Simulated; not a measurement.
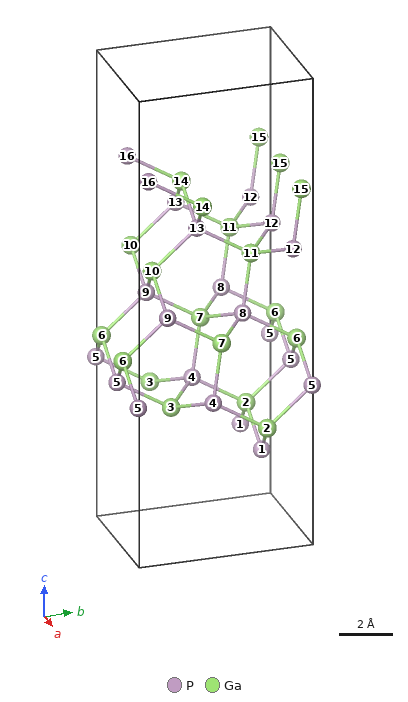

*The structure as given in the input (ball-and-stick view of the 2 × 1 repeat of the cell, with the vacuum cut short, seen slightly off an axis; atoms are numbered from 1 in the order of the input). An atom can appear more than once, as a periodic image.*

Near neighbours in the periodic cell (some may lie outside the picture): P has 2 Ga at 2.35 Å; Ga has 4 P at 2.35 to 2.36 Å; Ga has 3 P at 2.35 to 2.36 Å; P has 4 Ga at 2.35 to 2.36 Å; P has 3 Ga at 2.35 to 2.36 Å.

Geometry relaxation of GaP (part 1 of 3)

GaP (slab, 16 atoms in the cell), computed with DFT PBEsol, scalar-relativistic, plane waves, PAW, no spin polarisation.

The structure derives from a Materials Project entry. It belongs to a series of runs on one base structure; here: (1 0 1) slab, atoms relaxed. Figures and captions count atoms from 1; the log counts them from 0 in places.

**Input file**
```yaml
crystal:
  lattice:
    - [3.8327800659, 0.0, 0.0]
    - [-1.916390033, 7.1373045636, 0.0]
    - [0.0, 0.0, 26.2642166801]
  atoms:
    - { symbol: P, position: [0.3895161439, 0.7790322879, 0.2855596301] }
    - { symbol: Ga, position: [0.8761401955, 0.7522803909, 0.3369646471] }
    - { symbol: Ga, position: [0.1441637048, 0.2883274097, 0.3556116357] }
    - { symbol: P, position: [0.7296336908, 0.4592673816, 0.3787945735] }
    - { symbol: P, position: [0.9976572002, 0.9953144004, 0.3974415622] }
    - { symbol: Ga, position: [0.4842812517, 0.9685625034, 0.4488465792] }
    - { symbol: Ga, position: [0.7523047611, 0.5046095222, 0.4674935679] }
    - { symbol: P, position: [0.3377747471, 0.6755494941, 0.4906765057] }
    - { symbol: P, position: [0.6057982564, 0.2115965129, 0.5093234943] }
    - { symbol: Ga, position: [0.092422308, 0.1848446159, 0.5607285113] }
    - { symbol: Ga, position: [0.3604458173, 0.7208916347, 0.5793755] }
    - { symbol: P, position: [0.9459158033, 0.8918316066, 0.6025584378] }
    - { symbol: P, position: [0.2139393127, 0.4278786254, 0.6212054265] }
    - { symbol: Ga, position: [0.7005633642, 0.4011267284, 0.6726104434] }
    - { symbol: Ga, position: [0.9685868736, 0.9371737472, 0.6912574321] }
    - { symbol: P, position: [0.5540568596, 0.1081137191, 0.7144403699] }
basis:
  ecutwfc: 420
kpoints:
  mp_grid: { grid: [7, 4, 1] }
hamiltonian:
  xc: pbesol
scf:
  occupations: { method: gaussian, width: 0.05 }
output:
  forces: true
  eigenvalues: true
  write_density: true
  write_potential: true
  elf: true
  volumetric_format: npy
relax:
  adjacent_minimum: "off"
  f_tol: 0.02
  max_steps: 60
efield:
  axis: 3
  dipole_correction: true
  ramp_width: 0.04
```

Hardware: 2 threads of Intel Xeon @ 2.50GHz (Skylake/Cascade Lake), 189 GiB of memory available, shared host.

Command:
```bash
dft run input.yaml --threads 2 --pin off --max-ram 5120MiB --backend cpu --events-out ev --progress --plain --runs-dir out
```

**What the program printed**
```
Warning: crystal.symmetry: narrowed to the stabiliser of the k-point mesh — unitary ops 2 → 1; excluded 1 operation that carries a point of the 7×4×1 mesh (shift [0, 0, 0]) off the mesh (the run samples exactly the mesh kpoints.mp_grid names, as under crystal.symmetry.detect: false, and its converged state has the mesh's symmetry, not the crystal's; ε∞, the Born charges and the force constants of a linear response (`dielectric:` by the response, `phonons.method: dfpt`) are averaged over those of the crystal's operations that the state keeps within a tolerance, where `mesh_tensors`, `unaveraged_element` or `gamma_mean_max_change_ev_ang2` stands beside them; a row that `dielectric.field_direction` solves alone is averaged likewise, with nothing beside; a Γ-centred mesh of equal divisions is mapped onto itself by every operation and keeps the whole group, as does a half-shifted one under kpoints.further_shifts: images)
Engine: dft, x86_64-unknown-linux-gnu
Pseudopotentials: kind: paw
Pseudopotential: P, paw, valence charge 5, recommended cutoff 420 eV (normal), P.paw
Pseudopotential: Ga, paw, valence charge 13, recommended cutoff 420 eV (normal), Ga.paw
Functional definition: PBEsol
  exchange = pbesol_x
  correlation = pbesol_c
Crystal: 16 atoms, lattice volume = 718.477 Å³
Basis set: ecut = 420 eV, 14087 PW (Γ), exchange–correlation on 54×100×360 points (8 copies of the dense FFT grid, shifted against one another)
Bands: 88, of which v1, the nominal top of the filled ones, is band 72 counted from 1 (71 counted from 0)
Symmetry: 1 space group operations
k-points: 15 of 28 (time reversal used)
Non-local potential: P, projectors of the file, l = 0: 2, l = 1: 2, l = 2: 2
Non-local potential: Ga, projectors of the file, l = 0: 2, l = 1: 2, l = 2: 3, l = 3: 1
PAW form: soft (Blöchl's): semilocal exchange-correlation on the pseudo side does not see the compensation charge
PAW frozen core: P, regenerated for the run's functional, and the local potential with it (the file was generated under x = pbe(κ = 0.804, μ = 0.2195149727645171), c = pbe(β = 0.06672455060314922))
PAW frozen core: Ga, regenerated for the run's functional, and the local potential with it (the file was generated under x = pbe(κ = 0.804, μ = 0.2195149727645171), c = pbe(β = 0.06672455060314922))
PAW one-centre angular grid: P, 110 points (default); XC on 64 Gauss nodes
PAW one-centre angular grid: Ga, 590 points (default); XC on 64 Gauss nodes
Initial density: superposition of atomic densities (neutral atoms: chi_scale 0, normalization atom), corrected by the library's trained network
Initial wavefunctions: pseudopotential atomic-orbital guess
Functional: x = pbesol(κ = 0.804, μ = 0.12345679012345678), c = pbesol(β = 0.046)
SCF iter   1: F=—  HF=-35866.196961 eV  |F-HF|=—  |Δ(HF+E_count)|=         —  Δρ=4.19e-3  dr2=3.04e-1  ethr=1.77e-3  p=0.100 e·Å  D=2.53e-2 V/Å  ΔV_dip=-0.66 eV  dr2_dipole=1.97e-2  V_vac-E_F(+/−)=5.10/5.76 eV  ⟨swp⟩=9.1  Hψ=6772  notcnv=0  defer=47
efield: sawtooth ramp at fractional position 0.9800 (placed from the atoms, in the widest stretch of the axis that holds none; the zero of the levels goes with the place), width 0.0400; the density the first Hamiltonian is built on has a dipole p = 0.100 e·Å; the dipole correction subtracts the counter field D = 2.53e-2 V/Å, which shifts the + side's vacuum level by -0.66 eV against the − side's; the planar-averaged density in the ramp window peaks in size at 8.4e-6 e/Å³
preconditioner: auto → LDOS  [metal: Δε(μ)=0.020 eV  Ē_g=13.365 eV  σ=0.050 eV  W_gap=0.21  n_scr=108 (ndim 8)  ℏωp=16.6 eV  f_vac=0.497  D(μ)=13.77/eV (n_scr^D=78)  β→1.0]
SCF iter   2: F=—  HF=-35866.144653 eV  |F-HF|=—  |Δ(HF+E_count)|=   5.23e-2  Δρ=2.17e-3  dr2=6.22e-2  ethr=2.11e-4  p=0.088 e·Å  D=2.22e-2 V/Å  ΔV_dip=-0.58 eV  dr2_dipole=7.75e-3  V_vac-E_F(+/−)=5.16/5.74 eV  ⟨swp⟩=3.7  Hψ=2618  notcnv=0  defer=132
SCF iter   3: F=—  HF=-35866.143840 eV  |F-HF|=—  |Δ(HF+E_count)|=   8.13e-4  Δρ=1.49e-3  dr2=2.61e-2  ethr=4.32e-5  p=0.092 e·Å  D=2.32e-2 V/Å  ΔV_dip=-0.61 eV  dr2_dipole=1.79e-3  V_vac-E_F(+/−)=5.16/5.77 eV  ⟨swp⟩=2.0  Hψ=2355  notcnv=0  defer=132
SCF iter   4: F=—  HF=-35866.137836 eV  |F-HF|=—  |Δ(HF+E_count)|=   6.00e-3  Δρ=7.89e-4  dr2=1.30e-2  ethr=1.81e-5  p=0.092 e·Å  D=2.32e-2 V/Å  ΔV_dip=-0.61 eV  dr2_dipole=2.92e-3  V_vac-E_F(+/−)=5.17/5.78 eV  ⟨swp⟩=2.0  Hψ=2356  notcnv=0  defer=132
SCF iter   5: F=—  HF=-35866.136580 eV  |F-HF|=—  |Δ(HF+E_count)|=   1.26e-3  Δρ=3.33e-4  dr2=2.42e-3  ethr=9.00e-6  p=0.094 e·Å  D=2.36e-2 V/Å  ΔV_dip=-0.62 eV  dr2_dipole=1.43e-4  V_vac-E_F(+/−)=5.17/5.79 eV  ⟨swp⟩=2.0  Hψ=2104  notcnv=0  defer=132
SCF iter   6: F=—  HF=-35866.136679 eV  |F-HF|=—  |Δ(HF+E_count)|=   9.85e-5  Δρ=2.39e-4  dr2=2.28e-3  ethr=1.68e-6  p=0.096 e·Å  D=2.41e-2 V/Å  ΔV_dip=-0.63 eV  dr2_dipole=8.19e-4  V_vac-E_F(+/−)=5.17/5.81 eV  ⟨swp⟩=2.0  Hψ=1340  notcnv=0  defer=132
SCF iter   7: F=—  HF=-35866.136647 eV  |F-HF|=—  |Δ(HF+E_count)|=   3.16e-5  Δρ=1.30e-4  dr2=6.90e-4  ethr=1.58e-6  p=0.097 e·Å  D=2.44e-2 V/Å  ΔV_dip=-0.64 eV  dr2_dipole=1.80e-4  V_vac-E_F(+/−)=5.17/5.81 eV  ⟨swp⟩=1.0  Hψ=1188  notcnv=0  defer=132
SCF iter   8: F=—  HF=-35866.136614 eV  |F-HF|=—  |Δ(HF+E_count)|=   3.31e-5  Δρ=5.55e-5  dr2=7.28e-5  ethr=4.79e-7  p=0.097 e·Å  D=2.45e-2 V/Å  ΔV_dip=-0.64 eV  dr2_dipole=9.00e-7  V_vac-E_F(+/−)=5.17/5.82 eV  ⟨swp⟩=2.0  Hψ=1744  notcnv=0  defer=132
SCF iter   9: F=—  HF=-35866.136608 eV  |F-HF|=—  |Δ(HF+E_count)|=   6.33e-6  Δρ=2.75e-5  dr2=2.97e-5  ethr=5.05e-8  p=0.097 e·Å  D=2.45e-2 V/Å  ΔV_dip=-0.64 eV  dr2_dipole=9.84e-7  V_vac-E_F(+/−)=5.17/5.82 eV  ⟨swp⟩=2.0  Hψ=2106  notcnv=0  defer=132
SCF iter  10: F=-35866.136604 eV  HF=-35866.136607 eV  |F-HF|=2.87e-6  |Δ(HF+E_count)|=   1.04e-6  Δρ=9.41e-6  dr2=3.96e-6  ethr=6.94e-9  p=0.098 e·Å  D=2.46e-2 V/Å  ΔV_dip=-0.65 eV  dr2_dipole=8.30e-8  V_vac-E_F(+/−)=5.17/5.82 eV  ⟨swp⟩=20.7  Hψ=14788  notcnv=0
SCF 1 converged in 10 iterations: F = -35866.136604 eV  dr2 = 3.96e-6
  greatest PAW one-centre occupation: 0.995 electrons in one spin orbital (limit 2), on the Ga atom at site 2 (counted from 0), in its partial waves of l = 2
relax step   1: F+E_penalty+E_count = -35866.13660371 eV  Δ(F+E_penalty+E_count) = +0.000e0 eV  max|allowed force component| = 1.190e0 eV/Å  Δτ_max = 0.0000 Å  (10 SCF iters, dr2 threshold 1.00e-5 eV, accepted)
Initial density: handed on by an earlier stage of this run
Initial wavefunctions: those handed on with the density
SCF iter   1: F=—  HF=-35866.877702 eV  |F-HF|=—  |Δ(HF+E_count)|=         —  Δρ=9.16e-3  dr2=7.43e0  ethr=3.10e-3  p=0.098 e·Å  D=2.46e-2 V/Å  ΔV_dip=-0.65 eV  dr2_dipole=4.98e0  V_vac-E_F(+/−)=5.06/5.70 eV  ⟨swp⟩=5.0  Hψ=3293  notcnv=0  defer=85
efield: sawtooth ramp at fractional position 0.9800 (handed on by an earlier solve), width 0.0400; the density the first Hamiltonian is built on has a dipole p = 0.098 e·Å; the dipole correction subtracts the counter field D = 2.46e-2 V/Å, which shifts the + side's vacuum level by -0.65 eV against the − side's; the planar-averaged density in the ramp window peaks in size at 9.5e-7 e/Å³
preconditioner: auto → LDOS  [insulator: Δε(μ)=0.131 eV  Ē_g=13.415 eV  σ=0.050 eV  W_gap=0.92  n_scr=108 (ndim 8)  ℏωp=16.6 eV  f_vac=0.499  D(μ)=0.60/eV (n_scr^D=2)  ε∞_Penn≈2.5  β→1.0]
SCF iter   2: F=—  HF=-35867.307009 eV  |F-HF|=—  |Δ(HF+E_count)|=   4.29e-1  Δρ=1.20e-2  dr2=2.70e1  ethr=3.10e-3  p=0.266 e·Å  D=6.69e-2 V/Å  ΔV_dip=-1.76 eV  dr2_dipole=1.89e1  V_vac-E_F(+/−)=4.32/6.08 eV  ⟨swp⟩=2.3  Hψ=1620  notcnv=0  defer=137  recentre
SCF iter   3: F=—  HF=-35866.722589 eV  |F-HF|=—  |Δ(HF+E_count)|=   5.84e-1  Δρ=4.40e-3  dr2=2.04e0  ethr=3.10e-3  p=0.130 e·Å  D=3.28e-2 V/Å  ΔV_dip=-0.86 eV  dr2_dipole=1.41e0  V_vac-E_F(+/−)=4.92/5.78 eV  ⟨swp⟩=1.9  Hψ=1746  notcnv=0  defer=102
SCF iter   4: F=—  HF=-35866.700831 eV  |F-HF|=—  |Δ(HF+E_count)|=   2.18e-2  Δρ=2.14e-3  dr2=6.13e-1  ethr=1.41e-3  p=0.166 e·Å  D=4.18e-2 V/Å  ΔV_dip=-1.10 eV  dr2_dipole=4.25e-1  V_vac-E_F(+/−)=4.75/5.85 eV  ⟨swp⟩=1.6  Hψ=1385  notcnv=0  defer=108
SCF iter   5: F=—  HF=-35866.691390 eV  |F-HF|=—  |Δ(HF+E_count)|=   9.44e-3  Δρ=3.89e-4  dr2=6.17e-3  ethr=4.26e-4  p=0.152 e·Å  D=3.83e-2 V/Å  ΔV_dip=-1.01 eV  dr2_dipole=2.12e-3  V_vac-E_F(+/−)=4.82/5.83 eV  ⟨swp⟩=1.9  Hψ=1446  notcnv=0  defer=128
SCF iter   6: F=—  HF=-35866.690299 eV  |F-HF|=—  |Δ(HF+E_count)|=   1.09e-3  Δρ=4.79e-4  dr2=3.80e-2  ethr=4.29e-6  p=0.151 e·Å  D=3.80e-2 V/Å  ΔV_dip=-1.00 eV  dr2_dipole=2.74e-2  V_vac-E_F(+/−)=4.83/5.82 eV  ⟨swp⟩=2.0  Hψ=1657  notcnv=0  defer=129
SCF iter   7: F=—  HF=-35866.689814 eV  |F-HF|=—  |Δ(HF+E_count)|=   4.85e-4  Δρ=1.12e-4  dr2=2.53e-3  ethr=4.29e-6  p=0.153 e·Å  D=3.86e-2 V/Å  ΔV_dip=-1.01 eV  dr2_dipole=1.88e-3  V_vac-E_F(+/−)=4.81/5.83 eV  ⟨swp⟩=1.2  Hψ=1226  notcnv=0  defer=129
SCF iter   8: F=-35866.689736 eV  HF=-35866.689765 eV  |F-HF|=2.89e-5  |Δ(HF+E_count)|=   4.93e-5  Δρ=4.01e-5  dr2=3.85e-5  ethr=6.14e-8  p=0.155 e·Å  D=3.90e-2 V/Å  ΔV_dip=-1.02 eV  dr2_dipole=1.84e-6  V_vac-E_F(+/−)=4.81/5.83 eV  ⟨swp⟩=22.6  Hψ=17116  notcnv=0
SCF 2 converged in 8 iterations: F = -35866.689736 eV  dr2 = 3.85e-5
[... from here on the iterations of each SCF are left out, up to the last one ...]
  Residual-converged pass: ⟨swp⟩=1.5  Hψ=1387  notcnv=0  max |occ|·‖R‖ = 7.0e-9 eV (tolerance 1.0e-8 eV)  dr2=3.85e-5  dr2_onsite=9.42e-7  max |Δocc| = 1.8e-11
relax step   2: F+E_penalty+E_count = -35866.68973560 eV  Δ(F+E_penalty+E_count) = -5.531e-1 eV  max|allowed force component| = 7.178e-1 eV/Å  Δτ_max = 0.1917 Å  (8 SCF iters, dr2 threshold 8.84e-5 eV, accepted)
efield: sawtooth ramp at fractional position 0.9800 (handed on by an earlier solve), width 0.0400; the density the first Hamiltonian is built on has a dipole p = 0.155 e·Å; the dipole correction subtracts the counter field D = 3.90e-2 V/Å, which shifts the + side's vacuum level by -1.02 eV against the − side's; the planar-averaged density in the ramp window peaks in size at 1.2e-6 e/Å³
preconditioner: auto → Resta (q_TF=auto, 2.087 Å⁻¹)  ε∞=2.5  [insulator: Δε(μ)=0.264 eV  Ē_g=13.443 eV  σ=0.050 eV  W_gap=1.00  n_scr=108 (ndim 8)  ℏωp=16.6 eV  f_vac=0.503  D(μ)=0.00/eV (n_scr^D=0)  ε∞_Penn≈2.5  vacuum switching on, ρ_ref=1.3e-2 e/Å³]
preconditioner: auto → LDOS  [metal: Δε(μ)=0.046 eV  Ē_g=13.341 eV  σ=0.050 eV  W_gap=0.46  n_scr=108 (ndim 8)  ℏωp=16.6 eV  f_vac=0.504  D(μ)=6.47/eV (n_scr^D=24)  β→1.0]
SCF 3 converged in 15 iterations: F = -35867.039451 eV  dr2 = 2.91e-7
relax step   3: F+E_penalty+E_count = -35867.03945053 eV  Δ(F+E_penalty+E_count) = -3.497e-1 eV  max|allowed force component| = 4.005e-1 eV/Å  Δτ_max = 0.1948 Å  (15 SCF iters, dr2 threshold 3.22e-5 eV, accepted)
efield: sawtooth ramp at fractional position 0.9800 (handed on by an earlier solve), width 0.0400; the density the first Hamiltonian is built on has a dipole p = 0.233 e·Å; the dipole correction subtracts the counter field D = 5.87e-2 V/Å, which shifts the + side's vacuum level by -1.54 eV against the − side's; the planar-averaged density in the ramp window peaks in size at 6.2e-6 e/Å³
preconditioner: auto → LDOS  [metal: Δε(μ)=0.025 eV  Ē_g=13.414 eV  σ=0.050 eV  W_gap=0.27  n_scr=108 (ndim 8)  ℏωp=16.6 eV  f_vac=0.501  D(μ)=9.75/eV (n_scr^D=34)  β→1.0]
SCF 4 converged in 7 iterations: F = -35867.130004 eV  dr2 = 2.30e-5
  Residual-converged pass: ⟨swp⟩=1.1  Hψ=1381  notcnv=0  max |occ|·‖R‖ = 6.9e-9 eV (tolerance 1.0e-8 eV)  dr2=2.30e-5  dr2_onsite=9.14e-7  max |Δocc| = 4.3e-11
relax step   4: F+E_penalty+E_count = -35867.13000438 eV  Δ(F+E_penalty+E_count) = -9.055e-2 eV  max|allowed force component| = 3.469e-1 eV/Å  Δτ_max = 0.2000 Å  (7 SCF iters, dr2 threshold 4.99e-5 eV, accepted)
efield: sawtooth ramp at fractional position 0.9800 (handed on by an earlier solve), width 0.0400; the density the first Hamiltonian is built on has a dipole p = 0.234 e·Å; the dipole correction subtracts the counter field D = 5.90e-2 V/Å, which shifts the + side's vacuum level by -1.55 eV against the − side's; the planar-averaged density in the ramp window peaks in size at 6.4e-6 e/Å³
preconditioner: auto → LDOS  [metal: Δε(μ)=0.025 eV  Ē_g=13.435 eV  σ=0.050 eV  W_gap=0.27  n_scr=108 (ndim 8)  ℏωp=16.6 eV  f_vac=0.504  D(μ)=11.36/eV (n_scr^D=40)  β→1.0]
SCF 5 converged in 6 iterations: F = -35867.151498 eV  dr2 = 1.55e-5
```

The PBEsol relaxation behind this (16 atoms in its input) took 15 min on 2 threads of Intel Xeon at 2.5 GHz (Skylake/Cascade Lake). The machine was shared with other jobs. The program was a development build.
